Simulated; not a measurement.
# Charge state −1 of Zn_i (6-fold void) in ZnS (F-43m), part 2 of 2

Aim: the structure, spin and electronic states of Zn_i (6-fold void) in ZnS (F-43m) with charge −1. The model is a cell of 54 host atoms with 1 Zn put in.

Plane-wave PAW DFT, r2SCAN; relaxation and single points of a defect supercell at fixed charge in a uniform background.

So far: Starting point; Relaxing the atoms, r2SCAN.

## 3. Single point

Level of this step: plane-wave PAW DFT, r2SCAN; single point of a charged defect supercell on the structure relaxed with r2SCAN; PAW set soft_1.

Defect states can disperse in a cell of this size, so the energy is taken again at a 2×2×2 shifted mesh, on the relaxed structure. This run also reports how far each state near the gap is spread, and the spin density at the nuclei.

The sampling is now a 2×2×2 shifted mesh.

Contents of qm1_M1.point/input.yaml:

```yaml
crystal:
  checkpoint: "../qm1_M1.relax.run"
  host: checkpoint
total_charge: -1
basis:
  ecutwfc: 500
  xc_grid: 2
hamiltonian:
  xc: r2scan
  pseudopotentials: { kind: paw, paw: { folder: soft_1 } }
kpoints:
  mp_grid: { grid: [2, 2, 2], shift: [0.5, 0.5, 0.5] }
magnetization:
  spin_polarized: true
  initial_magnetization: 1
  spin_locking: { lock_magnetization: hard }
scf:
  occupations: { method: fermi_dirac, width: 0.01 }
  max_iter: 100
output:
  forces: true
  eigenvalues: true
  charged_corrections:
    epsilon: 6.09
    static_epsilon: 9.21
    defect_position: [0.125, 0.291667, 0.791667]
  eigenstates: { localisation: true }
  populations: true
  efg: {}
checkpoint:
  read: "../qm1_M1.relax.run"
  write: "../qm1_M1.point.run"
  compress: false
  write_wavefunctions: false
  write_every: 100000
```

Started as:

```console
dft run input.yaml --threads 8 --pin off --max-ram 15073MiB --backend cpu --events-out ev --progress --plain --runs-dir out
```

Numbers of over 12 decimals in the logs are rounded to 6 here.

The program printed:

```text
[...]
crystal.checkpoint: the structure is that of <dir>, a `relax` run, at its step 15: its result, under r2scan at a charge of -1 e; 55 atoms read, 0 with a starting moment; crystal.structure_sha256 for this input is
[...]
Crystal: 55 atoms, lattice volume = 1057.178 Å³
Basis set: ecut = 500 eV, 26813 PW (Γ), exchange–correlation on 180×180×180 points (8 copies of the dense FFT grid, shifted against one another)
Bands: 305, of which v1, the nominal top of the filled ones, is band 250 counted from 1 (249 counted from 0)
Symmetry: 1 space group operations
[...]
k-points: 4 of 8 (time reversal used)
[...]
Stability of the state it starts from, as read at its close in the collinear treatment: not read, because the mixer in use, unlike msr1, does not test its closes by its own steps (another_mixer); its run was given moments
Starting moments: Σ|m| = 1 μB on 55 of 55 sites; this step starts from the density that it was given
[...]
SCF iter  12: F=-117615.503443 eV  HF=-117615.503443 eV  |F-HF|=1.22e-8  |Δ(HF+E_count)|=   4.15e-8  Δρ=1.06e-6 (↑1.06e-6 ↓1.05e-6)  dr2=4.31e-8  dr2_τ=4.02e-10  dr2_m=2.47e-10  M=1.000 μB ∫|m|=1.024 μB  ethr=2.00e-11  ⟨swp⟩=16.8  Hψ=14740  notcnv=0
SCF 1 converged in 12 iterations: F = -117615.503443 eV  dr2 = 4.31e-8
[...]
this state was not tested for a lower state beside it, because the mixer in use, unlike msr1, does not test its closes by its own steps (another_mixer; see scf.mixing.algorithm and scf.lower_state_search)
SCF converged after 12 iterations
Magnetization: 1.0000 μB (250.0000 up, 249.0000 down)
Absolute magnetization: 1.0397 μB (∫|ρ↑−ρ↓|, with the PAW one-centre terms)
[...]
Per-site moments (μB) at R_I (Å): [(0.00400476, 0.944648), (0.00764038, 0.953679), (0.0042554, 0.956040), [... 52 left out ...]
Free energy (F): -117615.503443 eV
[...]
Internal energy: -117615.498474 eV  (E = F + TS)
E sigma→0 (E₀):  -117615.500959 eV
Entropy (-TS):   -0.004969 eV (-0.090 meV/atom)
Fermi energy:    9.297355 (↑ 9.576216, ↓ 8.564077) eV
[...]
--- Forces (eV/Å), atoms counted from 1 ---
  atom   1  Zn     0.04726302    -0.00459056     0.06141808
  atom   2  S     -0.02944590    -0.02008626    -0.02318024
  [... 1 atom left out ...]
  atom   4  S     -0.18679107    -0.07733263    -0.07237751
  [... 1 atom left out ...]
  atom   6  S     -0.03131885     0.27770127    -0.02776074
  atom   7  Zn    -0.04373380    -0.04046857     0.08643354
  [... 2 atoms left out ...]
  atom  10  S     -0.03130215    -0.03030442     0.27328029
  atom  11  Zn     0.06272976     0.06762042     0.06419639
  [... 6 atoms left out ...]
  atom  18  S     -0.02863481     0.00627340    -0.02900854
  atom  19  Zn     0.09028548    -0.02568588     0.08947095
  [... 9 atoms left out ...]
  atom  29  Zn     0.08723702    -0.04558034    -0.04611354
  [... 12 atoms left out ...]
  atom  42  S     -0.07549243    -0.08247741    -0.19082902
  [... 12 atoms left out ...]
  atom  55  Zn     0.02777495     0.02278859     0.03143706
  max |Σ_I F_I| component: 2.10e-3 eV/Å
--- PAW observables at the nuclei: V_zz in 10²¹ V/m², potentials from the cell's mean, atoms counted from 1 ---
  [... 6 lines on atoms farther from the defect left out ...]
  atom   4  S  V_zz =    -2.350374   η = 0.3464   by run symmetry: allowed
            electrostatic potential = -1633.342202 V   contact ρ = 19867.996629 e/Å³   contact ρ_s (e/Å³): all electrons +0.733219, valence +0.717597
  [... 2 lines on atoms farther from the defect left out ...]
  atom   6  S  V_zz =    -0.879857   η = 0.9773   by run symmetry: allowed
[...]
atom   7  Zn V_zz =    -5.089658   η = 0.7257   by run symmetry: allowed
[...]
atom  10  S  V_zz =    -0.858790   η = 0.8927   by run symmetry: allowed
[...]
atom  11  Zn V_zz =    -5.970389   η = 0.0223   by run symmetry: allowed
[...]
atom  18  S  V_zz =    -0.358691   η = 0.4218   by run symmetry: allowed
[...]
atom  19  Zn V_zz =    +0.688956   η = 0.8966   by run symmetry: allowed
[...]
atom  29  Zn V_zz =    -5.118833   η = 0.7188   by run symmetry: allowed
[...]
atom  42  S  V_zz =    -2.348071   η = 0.3381   by run symmetry: allowed
[...]
atom  55  Zn V_zz =    -2.220806   η = 0.0166   by run symmetry: allowed
[...]
--- Charged-cell corrections in eV (Makov–Payne, q = -1.000 e, ε = 6.090 of the electrons, 9.210 with the ions) ---
[...]
E_corr1          = +0.335193  (monopole, q²α_M/2εL)
  F Makov-Payne    = n/a  (the rows are of the electrons' constant alone; dft place-levels tells what screens the charge)
[...]
--- Band table (eV; the first three rows and the last of 8) ---
[...]
[... further k-points left out ...]
--- Löwdin populations: 55 sites ---
  site symbol       q [e]    m [muB]
     0     Zn     10.6843     0.0123
     1      S      7.1410     0.0077
  [... 1 atom left out ...]
     3      S      7.1494     0.0164
  [... 1 atom left out ...]
     5      S      7.1569     0.0170
     6     Zn     10.7428     0.0399
  [... 2 atoms left out ...]
     9      S      7.1562     0.0168
    10     Zn     10.8035     0.0513
  [... 6 atoms left out ...]
    17      S      7.1424     0.0076
    18     Zn     10.6942     0.0212
  [... 9 atoms left out ...]
    28     Zn     10.7437     0.0406
  [... 12 atoms left out ...]
    41      S      7.1492     0.0163
  [... 12 atoms left out ...]
    54     Zn     11.5638     0.0158
  spilling = 0.011511 (of n_electrons = 499.000000)
```

The job ended after 3.6 min (8 threads of Arm Neoverse V2, shared host; peak memory 13 GiB; 25 min of CPU time).

Under r2SCAN at a 2×2×2 shifted mesh the largest force component on this structure is 0.28 eV/Å, so it isn't at rest in these settings.

States next to the filling edge at the first k-point, on the run's own zero (eigenstates.tsv). The participation number counts the atoms that a state is spread over, of 55; bands count from 0.

```csv
spin,band,energy (eV),occupation,participation,largest share on,share
down,243,5.187,1.00,46.3,S40,0.04
down,244,5.317,1.00,38.7,S46,0.06
down,245,5.318,1.00,38.6,S4,0.06
down,246,5.720,1.00,39.4,S46,0.05
down,247,5.720,1.00,39.4,S4,0.05
down,248,7.820,1.00,9.1,Zn55,0.29
down,249,9.024,0.00,52.1,Zn55,0.03
down,250,9.422,0.00,36.1,Zn11,0.07
down,251,9.748,0.00,25.4,Zn29,0.11
down,252,9.749,0.00,25.5,Zn17,0.10
down,253,9.754,0.00,47.3,Zn47,0.04
up,245,5.307,1.00,38.9,S4,0.05
up,246,5.709,1.00,39.5,S46,0.05
up,247,5.710,1.00,39.5,S4,0.05
up,248,7.750,1.00,9.2,Zn55,0.28
up,249,8.976,1.00,51.4,Zn29,0.03
up,250,9.342,1.00,35.1,Zn11,0.07
up,251,9.685,0.00,23.9,Zn29,0.11
up,252,9.687,0.00,24.0,Zn17,0.11
up,253,9.713,0.00,46.9,Zn47,0.04
up,254,9.877,0.00,37.3,Zn7,0.06
up,255,9.950,0.00,50.2,Zn17,0.03
```

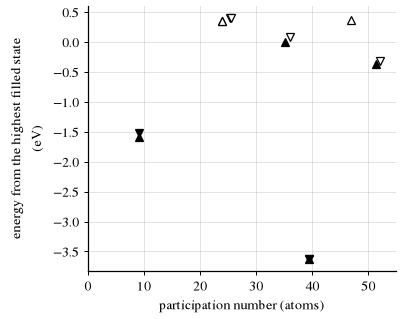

States next to the filling edge at the first k-point: energy against spread. Filled marks are occupied, open marks empty; triangles up and down are the spins.

Löwdin populations of the atoms near the centre, and their excess over far atoms of the same element, which can also hold differences between inequivalent host sites (the log counts sites from 0):

```csv
atom,distance from the centre (Å),electrons,excess
Zn55,1.24,11.564,0.876
Zn11,2.08,10.803,0.116
S6,2.26,7.157,0.017
Zn29,2.38,10.744,0.056
Zn7,2.38,10.743,0.055
S4,2.40,7.149,0.009
S42,2.40,7.149,0.009
S18,3.53,7.142,0.002
```

The atoms' spheres hold 0.45 of the 1 μB, none over 0.02 μB.

Isotropic hyperfine couplings from the contact spin densities (Fermi contact term with core polarisation, no dipolar part), the largest:

```csv
atom,isotope,distance from the centre (Å),contact spin density (e/Å³),A (MHz)
Zn11,67Zn,2.08,2.97,123.3
Zn29,67Zn,2.38,2.55,106.0
Zn7,67Zn,2.38,2.51,104.3
Zn17,67Zn,3.67,2.48,102.9
S6,33S,2.26,1.29,65.6
S10,33S,3.53,1.29,65.4
S48,33S,3.54,1.28,65.1
Zn19,67Zn,3.53,1.39,57.7
Zn33,67Zn,5.19,1.37,56.8
Zn49,67Zn,5.19,1.36,56.5
```

From the caveats of place-levels on the r2SCAN run of this state at a 2×2×2 shifted mesh, each cut to its opening words:

- charge −1 (1 μB): it parts from the run at its places by a charge that spreads by about 2.8 Å along one vector (1.6 Å or more is wide), by its potential at epsilon 6.09, taken [...]
- charge −1 (1 μB): a band-filling correction moves a carrier to the host's band edge, which changes its energy by -1.099 eV
- charge −1 (1 μB): the host's ions (past the first shell or, of a walk that freed a part, those that it held) aren't shown at rest: they stand up to 0.203 Å off their sites, 2.79 [...]
- charge −1 (1 μB): its moments are held at its close (magnetization.spin_locking), by a field of 0.276 eV a Bohr magneton, and its energy and levels are of the state that this [...]
- charge −1 (1 μB): flagged: stability check not made

## 4. Summary of results

* charge: −1
* total moment: 1.00 μB, locked in the input
* energy gained in the first finished relaxation of this state as set up: 2.68 eV, from the start as set up
* largest displacement from the places given at the start: 1.23 Å
* neighbours of Zn55: Zn 2.38, Zn 2.47, Zn 2.47, Zn 2.47, S 2.62, S 2.63, S 2.63 Å
* states at the filling edge: filled in part

**Reading.** At charge −1 the cell relaxes by 2.68 eV from its start (a figure that depends in part on that start) in its first finished relaxation; after the last one (r2SCAN) atoms stand up to 1.23 Å from the places given at the start. place-levels (r2SCAN) holds charge −1 at 1 μB, and puts (0/−1) at 2.70 eV (with band filling) above the valence top, with a gap of 2.70 eV. The energy fell by 2.683 eV from the randomly displaced start; against the sites as typed, Zn55 ends farthest off, by 1.23 Å, once the mean shift is taken out. Zn55 ends 1.24 Å from where it was put, so the defect's name tells the start alone. Against a neutral run at the same places, place-levels reads the difference in charge as wide (2.79 Å where it is widest against the cell, wide from 1.62 Å); the carrier so read can be that of either run. Under r2SCAN at a 2×2×2 shifted mesh, some levels at the filling edge are filled in part, under a smearing of 0.01 eV. Under r2SCAN at a 2×2×2 shifted mesh, the place-levels run that reads this state adds a band-filling term of -1.10 eV, which it does where it finds carriers beyond a band edge of the host. Under r2SCAN the spin or a carrier reads as spread out; as far as it is, those hyperfine couplings shrink as the cell grows and aren't those of a centre alone. Keep in mind: r2SCAN makes the gap too small and tends to spread out bound carriers; force components of up to 0.28 eV/Å remain in a run at the final settings.

[Logs are printed without paths, hosts, clocks, repeated set-up lines and the standing remarks that a program may print on its own settings, such as how far it seeks lower states.]

[Hosts, paths, dates, database ids (printed as entryN), source tags and the programs' standing remarks are cut or masked in the printed files.]

[A defect's name tells the site on which it was built; relaxed atoms can leave that site.]

[For some hosts the program warned that the k-mesh of the response run may be too coarse for force constants and the static dielectric constant; such warnings are not shown here.]
